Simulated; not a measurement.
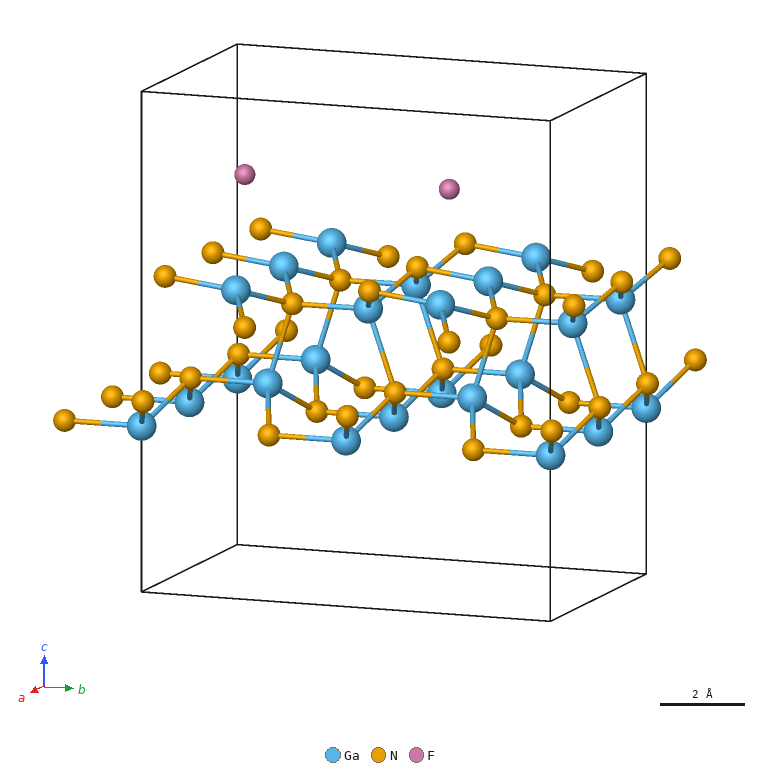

**Figure 1.** The starting structure (ball-and-stick view of the 1 × 2 repeat of the cell, with the vacuum cut short, seen slightly off an axis; bonded neighbours outside the cell are drawn too). An atom can appear more than once, as a periodic image.

Geometry relaxation, with input and output: Ga₈N₈F (part 1 of 3)

System: Ga₈N₈F (slab, 17 atoms in the cell).
Method: DFT PBE, scalar-relativistic, plane waves, PAW, PAW set soft_1, spin-polarised.

The structure derives from an entry of the Crystallography Open Database. The input holds or restrains some coordinates. Forces given for the steps count only the free coordinates. Figures and captions count atoms from 1; the log counts them from 0 in places.

## What the program printed
```
Engine: dft, x86_64-unknown-linux-gnu
Pseudopotentials: kind: paw
Pseudopotential: Ga, paw, valence charge 13, recommended cutoff 420 eV (normal), [file]
Pseudopotential: N, paw, valence charge 5, recommended cutoff 420 eV (normal), [file]
Pseudopotential: F, paw, valence charge 7, recommended cutoff 420 eV (normal), [file]
Functional definition: PBE
  parameter kappa = 0.804
  parameter beta = 0.06672455060314922
  exchange = pbe_x(kappa = kappa, mu = beta*pi^2/3)
  correlation = pbe_c(beta = beta)
Crystal: 17 atoms, lattice volume = 647.774 Å³
Basis set: ecut = 420 eV, 12697 PW (Γ), exchange–correlation on 90×72×270 points (8 copies of the dense FFT grid, shifted against one another)
Bands: 93, of which v1, the nominal top of the filled ones, is band 76 counted from 1 (75 counted from 0)
Symmetry: 1 space group operations
k-points: 11 of 20 (time reversal used)
Non-local potential: Ga, projectors of the file, l = 0: 2, l = 1: 2, l = 2: 3, l = 3: 1
Non-local potential: N, projectors of the file, l = 0: 2, l = 1: 2, l = 2: 1
Non-local potential: F, projectors of the file, l = 0: 2, l = 1: 2, l = 2: 1
PAW form: soft (Blöchl's): semilocal exchange-correlation on the pseudo side does not see the compensation charge
PAW one-centre angular grid: Ga, 590 points (default); XC on 64 Gauss nodes
PAW one-centre angular grid: N, 110 points (default); XC on 64 Gauss nodes
PAW one-centre angular grid: F, 110 points (default); XC on 64 Gauss nodes
Initial density: superposition of atomic densities (neutral atoms: chi_scale 0, normalization atom)
Starting moments: Σ|m| = 1 μB on 1 of 17 sites
Initial wavefunctions: pseudopotential atomic-orbital guess
Functional: x = pbe(κ = 0.804, μ = 0.2195149727645171), c = pbe(β = 0.06672455060314922)
SCF iter   1: F=—  HF=-34159.881379 eV  |F-HF|=—  |Δ(HF+E_count)|=         —  Δρ=4.69e-2 (↑4.59e-2 ↓4.69e-2)  dr2=6.76e1  dr2_m=6.79e-1  M=1.000 μB ∫|m|=1.055 μB  β_m=0.30  ethr=3.10e-3  p=0.000 e·Å  D=2.17e-6 V/Å  ΔV_dip=-0.00 eV  dr2_dipole=2.64e-1  V_vac-E_F(+/−)=8.83/8.83 eV  ⟨swp⟩=6.5  Hψ=8265  notcnv=0  defer=108
efield: sawtooth ramp at fractional position 0.8243 (placed from the atoms, in the widest stretch of the axis that holds none; the zero of the levels goes with the place), width 0.0400; the density the first Hamiltonian is built on has a dipole p = 0.000 e·Å; the dipole correction subtracts the counter field D = 2.17e-6 V/Å, which shifts the + side's vacuum level by -0.00 eV against the − side's; the planar-averaged density in the ramp window peaks in size at 5.4e-6 e/Å³
preconditioner: auto → Resta (q_TF=auto, 2.140 Å⁻¹)  ε∞=2.4  [insulator: Δε(μ)=0.632 eV  Ē_g=15.102 eV  σ=0.050 eV  W_gap=1.00  n_scr=102 (ndim 8)  ℏωp=17.9 eV  f_vac=0.617  D(μ)=0.00/eV (n_scr^D=0)  ε∞_Penn≈2.4  vacuum switching on, ρ_ref=1.7e-2 e/Å³]
spin=Collinear: Resta preconditioning applied to the charge; magnetization (m = ρ↑ − ρ↓) channel mixes plain (no charge-response kernel on spin).
SCF iter   2: F=—  HF=-34143.466168 eV  |F-HF|=—  |Δ(HF+E_count)|=    1.64e1  Δρ=1.99e-2 (↑1.75e-2 ↓1.99e-2)  dr2=8.12e0  dr2_m=3.35e-1  M=1.000 μB ∫|m|=1.055 μB  β_m=0.30  ethr=3.10e-3  p=-0.232 e·Å  D=-6.47e-2 V/Å  ΔV_dip=1.24 eV  dr2_dipole=8.68e-3  V_vac-E_F(+/−)=7.33/6.08 eV  ⟨swp⟩=3.0  Hψ=4260  notcnv=0  defer=284  κ⁻¹=1.0e0(r=1)
SCF iter   3: F=—  HF=-34141.919895 eV  |F-HF|=—  |Δ(HF+E_count)|=    1.55e0  Δρ=1.19e-2 (↑1.08e-2 ↓1.19e-2)  dr2=1.34e0  dr2_m=1.58e-1  M=1.000 μB ∫|m|=1.058 μB  β_m=0.30  ethr=3.10e-3  p=-0.314 e·Å  D=-8.77e-2 V/Å  ΔV_dip=1.68 eV  dr2_dipole=2.93e-2  V_vac-E_F(+/−)=6.62/4.94 eV  ⟨swp⟩=2.8  Hψ=3024  notcnv=0  defer=284  κ⁻¹=1.4e-2(r=2)
SCF iter   4: F=—  HF=-34141.847412 eV  |F-HF|=—  |Δ(HF+E_count)|=   7.25e-2  Δρ=6.26e-3 (↑5.31e-3 ↓6.26e-3)  dr2=3.91e-1  dr2_m=9.83e-2  M=1.000 μB ∫|m|=1.060 μB  β_m=0.30  ethr=8.85e-4  p=-0.211 e·Å  D=-5.89e-2 V/Å  ΔV_dip=1.13 eV  dr2_dipole=3.56e-2  V_vac-E_F(+/−)=6.26/5.13 eV  ⟨swp⟩=3.0  Hψ=2503  notcnv=0  defer=284  κ⁻¹=1.0e-2(r=3)
SCF iter   5: F=—  HF=-34141.838020 eV  |F-HF|=—  |Δ(HF+E_count)|=   9.39e-3  Δρ=3.40e-3 (↑3.38e-3 ↓3.40e-3)  dr2=6.57e-2  dr2_m=4.95e-2  M=1.000 μB ∫|m|=1.062 μB  β_m=0.30  ethr=2.59e-4  p=-0.254 e·Å  D=-7.09e-2 V/Å  ΔV_dip=1.36 eV  dr2_dipole=4.90e-3  V_vac-E_F(+/−)=6.18/4.82 eV  ⟨swp⟩=2.3  Hψ=2688  notcnv=0  defer=286  κ⁻¹=1.1e-3(r=4)
SCF iter   6: F=—  HF=-34141.850436 eV  |F-HF|=—  |Δ(HF+E_count)|=   1.24e-2  Δρ=2.27e-3 (↑2.27e-3 ↓2.10e-3)  dr2=6.60e-3  dr2_m=2.66e-2  M=1.000 μB ∫|m|=1.065 μB  β_m=0.30  ethr=4.35e-5  p=-0.285 e·Å  D=-7.95e-2 V/Å  ΔV_dip=1.53 eV  dr2_dipole=7.41e-6  V_vac-E_F(+/−)=6.17/4.64 eV  ⟨swp⟩=2.0  Hψ=3342  notcnv=0  defer=286  κ⁻¹=1.8e-4(r=5)
SCF iter   7: F=—  HF=-34141.857618 eV  |F-HF|=—  |Δ(HF+E_count)|=   7.18e-3  Δρ=1.69e-3 (↑1.69e-3 ↓1.57e-3)  dr2=2.29e-3  dr2_m=1.51e-2  M=1.000 μB ∫|m|=1.067 μB  β_m=1.20  ethr=4.37e-6  p=-0.286 e·Å  D=-8.00e-2 V/Å  ΔV_dip=1.53 eV  dr2_dipole=7.52e-6  V_vac-E_F(+/−)=6.17/4.63 eV  ⟨swp⟩=2.0  Hψ=3442  notcnv=0  defer=286
Mixer restart at iter 7: flushing history
spin-set hold released at iteration 7 (site moments contracting): the magnetisation degrees of freedom join the quasi-Newton model from the next iteration; the mixer history was flushed
SCF iter   8: F=—  HF=-34141.863014 eV  |F-HF|=—  |Δ(HF+E_count)|=   5.40e-3  Δρ=4.33e-4 (↑2.92e-4 ↓4.33e-4)  dr2=1.90e-3  dr2_m=2.40e-4  M=1.000 μB ∫|m|=1.077 μB  β_m=1.20  ethr=1.52e-6  p=-0.287 e·Å  D=-8.02e-2 V/Å  ΔV_dip=1.54 eV  dr2_dipole=4.78e-5  V_vac-E_F(+/−)=6.17/4.64 eV  ⟨swp⟩=2.5  Hψ=3471  notcnv=0  defer=286  κ⁻¹=1.0e0(r=1)
density mixer auto → broyden: gapped, with many states about μ (density of states about μ 0.29 of a free-electron gas's, 102 screened modes)
SCF iter   9: F=—  HF=-34141.864694 eV  |F-HF|=—  |Δ(HF+E_count)|=   1.68e-3  Δρ=2.21e-4 (↑2.21e-4 ↓1.92e-4)  dr2=7.37e-4  dr2_m=9.08e-6  M=1.000 μB ∫|m|=1.077 μB  β_m=1.20  ethr=1.26e-6  p=-0.290 e·Å  D=-8.09e-2 V/Å  ΔV_dip=1.55 eV  dr2_dipole=2.92e-7  V_vac-E_F(+/−)=6.17/4.62 eV  ⟨swp⟩=2.0  Hψ=3376  notcnv=0  defer=286  κ⁻¹=5.2e-2(r=2)
SCF iter  10: F=—  HF=-34141.865690 eV  |F-HF|=—  |Δ(HF+E_count)|=   9.95e-4  Δρ=1.34e-4 (↑1.34e-4 ↓1.26e-4)  dr2=3.18e-4  dr2_m=1.53e-6  M=1.000 μB ∫|m|=1.077 μB  β_m=1.20  ethr=4.88e-7  p=-0.289 e·Å  D=-8.09e-2 V/Å  ΔV_dip=1.55 eV  dr2_dipole=2.30e-9  V_vac-E_F(+/−)=6.17/4.62 eV  ⟨swp⟩=2.0  Hψ=2059  notcnv=0  defer=286  κ⁻¹=5.8e-3(r=3)
SCF iter  11: F=—  HF=-34141.866452 eV  |F-HF|=—  |Δ(HF+E_count)|=   7.62e-4  Δρ=4.71e-5 (↑4.13e-5 ↓4.71e-5)  dr2=3.75e-5  dr2_m=1.95e-6  M=1.000 μB ∫|m|=1.076 μB  β_m=1.20  ethr=2.11e-7  p=-0.290 e·Å  D=-8.09e-2 V/Å  ΔV_dip=1.55 eV  dr2_dipole=6.44e-8  V_vac-E_F(+/−)=6.16/4.61 eV  ⟨swp⟩=2.0  Hψ=3434  notcnv=0  defer=286  κ⁻¹=2.1e-3(r=4)
SCF iter  12: F=-34141.866519 eV  HF=-34141.866513 eV  |F-HF|=6.40e-6  |Δ(HF+E_count)|=   6.10e-5  Δρ=2.44e-5 (↑2.44e-5 ↓2.37e-5)  dr2=9.64e-6  dr2_m=2.77e-8  M=1.000 μB ∫|m|=1.075 μB  ethr=1.03e-8  p=-0.290 e·Å  D=-8.09e-2 V/Å  ΔV_dip=1.55 eV  dr2_dipole=5.03e-9  V_vac-E_F(+/−)=6.16/4.61 eV  ⟨swp⟩=19.1  Hψ=12017  notcnv=0
SCF 1 converged in 12 iterations: F = -34141.866519 eV  dr2 = 9.64e-6
  greatest PAW one-centre occupation: 0.996 electrons in one spin orbital (limit 2), on the Ga atom at site 8 (counted from 0), in its partial waves of l = 2
relax step   1: F+E_penalty+E_count = -34141.86651943 eV  Δ(F+E_penalty+E_count) = +0.000e0 eV  max|allowed force component| = 1.511e0 eV/Å  Δτ_max = 0.0000 Å  (12 SCF iters, dr2 threshold 1.56e-5 eV, accepted)
Initial density: handed on by an earlier stage of this run
Starting moments: Σ|m| = 1 μB on 1 of 17 sites; this step starts from the density that it was given
Initial wavefunctions: those handed on with the density
iter 1 solved again at ethr=4.27e-5 eV; its pass at ethr=3.10e-3 eV (dr2=6.44e-2 eV) is discarded
SCF iter   1: F=—  HF=-34141.916101 eV  |F-HF|=—  |Δ(HF+E_count)|=         —  Δρ=7.52e-3 (↑1.67e-3 ↓7.52e-3)  dr2=6.34e-2  dr2_m=1.08e-1  M=1.000 μB ∫|m|=1.084 μB  β_m=1.20  ethr=4.27e-5  p=-0.290 e·Å  D=-8.09e-2 V/Å  ΔV_dip=1.55 eV  dr2_dipole=6.21e-3  V_vac-E_F(+/−)=6.32/4.77 eV  ⟨swp⟩=2.0  Hψ=5462  notcnv=0  defer=284
efield: sawtooth ramp at fractional position 0.8243 (handed on by an earlier solve), width 0.0400; the density the first Hamiltonian is built on has a dipole p = -0.290 e·Å; the dipole correction subtracts the counter field D = -8.09e-2 V/Å, which shifts the + side's vacuum level by +1.55 eV against the − side's; the planar-averaged density in the ramp window peaks in size at 5.1e-6 e/Å³
preconditioner: auto → Resta (q_TF=auto, 2.140 Å⁻¹)  ε∞=2.4  [insulator: Δε(μ)=0.642 eV  Ē_g=15.106 eV  σ=0.050 eV  W_gap=1.00  n_scr=102 (ndim 8)  ℏωp=17.9 eV  f_vac=0.637  D(μ)=0.00/eV (n_scr^D=0)  ε∞_Penn≈2.4  vacuum switching on, ρ_ref=1.7e-2 e/Å³]
spin=Collinear: Resta preconditioning applied to the charge; magnetization (m = ρ↑ − ρ↓) channel mixes plain (no charge-response kernel on spin).
SCF iter   2: F=—  HF=-34141.993654 eV  |F-HF|=—  |Δ(HF+E_count)|=   7.76e-2  Δρ=2.79e-3 (↑2.79e-3 ↓1.94e-3)  dr2=2.55e-2  dr2_m=1.57e-3  M=1.000 μB ∫|m|=1.079 μB  β_m=1.20  ethr=4.20e-5  p=-0.323 e·Å  D=-9.02e-2 V/Å  ΔV_dip=1.73 eV  dr2_dipole=1.22e-4  V_vac-E_F(+/−)=6.45/4.72 eV  ⟨swp⟩=2.0  Hψ=3512  notcnv=0  defer=284  κ⁻¹=1.0e0(r=1)
density mixer auto → broyden: gapped, with many states about μ (density of states about μ 0.34 of a free-electron gas's, 102 screened modes)
SCF iter   3: F=—  HF=-34141.992599 eV  |F-HF|=—  |Δ(HF+E_count)|=   1.05e-3  Δρ=1.64e-3 (↑1.54e-3 ↓1.64e-3)  dr2=1.07e-2  dr2_m=4.41e-5  M=1.000 μB ∫|m|=1.079 μB  β_m=1.20  ethr=1.69e-5  p=-0.330 e·Å  D=-9.22e-2 V/Å  ΔV_dip=1.77 eV  dr2_dipole=1.08e-4  V_vac-E_F(+/−)=6.50/4.73 eV  ⟨swp⟩=2.0  Hψ=3415  notcnv=0  defer=284  κ⁻¹=3.0e-2(r=2)
SCF iter   4: F=—  HF=-34141.992763 eV  |F-HF|=—  |Δ(HF+E_count)|=   1.64e-4  Δρ=4.07e-4 (↑4.07e-4 ↓3.44e-4)  dr2=6.32e-4  dr2_m=2.06e-5  M=1.000 μB ∫|m|=1.079 μB  β_m=1.20  ethr=7.07e-6  p=-0.344 e·Å  D=-9.60e-2 V/Å  ΔV_dip=1.84 eV  dr2_dipole=3.17e-6  V_vac-E_F(+/−)=6.57/4.73 eV  ⟨swp⟩=2.0  Hψ=3435  notcnv=0  defer=284  κ⁻¹=4.0e-3(r=3)
SCF iter   5: F=—  HF=-34141.993063 eV  |F-HF|=—  |Δ(HF+E_count)|=   3.01e-4  Δρ=1.91e-4 (↑1.86e-4 ↓1.91e-4)  dr2=2.00e-4  dr2_m=5.59e-7  M=1.000 μB ∫|m|=1.079 μB  β_m=1.20  ethr=4.19e-7  p=-0.344 e·Å  D=-9.62e-2 V/Å  ΔV_dip=1.85 eV  dr2_dipole=6.57e-7  V_vac-E_F(+/−)=6.57/4.73 eV  ⟨swp⟩=2.0  Hψ=3423  notcnv=0  defer=285  κ⁻¹=8.4e-4(r=4)
SCF iter   6: F=—  HF=-34141.993165 eV  |F-HF|=—  |Δ(HF+E_count)|=   1.01e-4  Δρ=6.88e-5 (↑6.15e-5 ↓6.88e-5)  dr2=3.29e-5  dr2_m=1.53e-6  M=1.000 μB ∫|m|=1.079 μB  β_m=1.20  ethr=1.33e-7  p=-0.345 e·Å  D=-9.64e-2 V/Å  ΔV_dip=1.85 eV  dr2_dipole=2.09e-7  V_vac-E_F(+/−)=6.58/4.73 eV  ⟨swp⟩=2.0  Hψ=3419  notcnv=0  defer=285  κ⁻¹=2.7e-4(r=5)
SCF iter   7: F=-34141.993179 eV  HF=-34141.993177 eV  |F-HF|=1.82e-6  |Δ(HF+E_count)|=   1.23e-5  Δρ=2.04e-5 (↑2.04e-5 ↓1.95e-5)  dr2=4.29e-6  dr2_m=3.02e-8  M=1.000 μB ∫|m|=1.079 μB  ethr=2.18e-8  p=-0.345 e·Å  D=-9.63e-2 V/Å  ΔV_dip=1.85 eV  dr2_dipole=1.05e-7  V_vac-E_F(+/−)=6.58/4.73 eV  ⟨swp⟩=14.9  Hψ=8898  notcnv=0
SCF 2 converged in 7 iterations: F = -34141.993179 eV  dr2 = 4.29e-6
  greatest PAW one-centre occupation: 0.996 electrons in one spin orbital (limit 2), on the Ga atom at site 5 (counted from 0), in its partial waves of l = 2
relax step   2: F+E_penalty+E_count = -34141.99317873 eV  Δ(F+E_penalty+E_count) = -1.267e-1 eV  max|allowed force component| = 6.756e-1 eV/Å  Δτ_max = 0.1179 Å  (7 SCF iters, dr2 threshold 1.00e-4 eV, accepted)
```

The PBE relaxation behind this (17 atoms in its input) took 2.5 min of wall time on 4 threads of Intel Xeon Platinum 8259CL (Skylake/Cascade Lake), with a peak memory of 2.1 GiB. The command was `dft run input.yaml --threads 4 --pin off --max-ram 12288MiB --backend cpu --events-out ev --progress --plain --runs-dir out`. The host was shared, so the time is rough. The program was a development build.
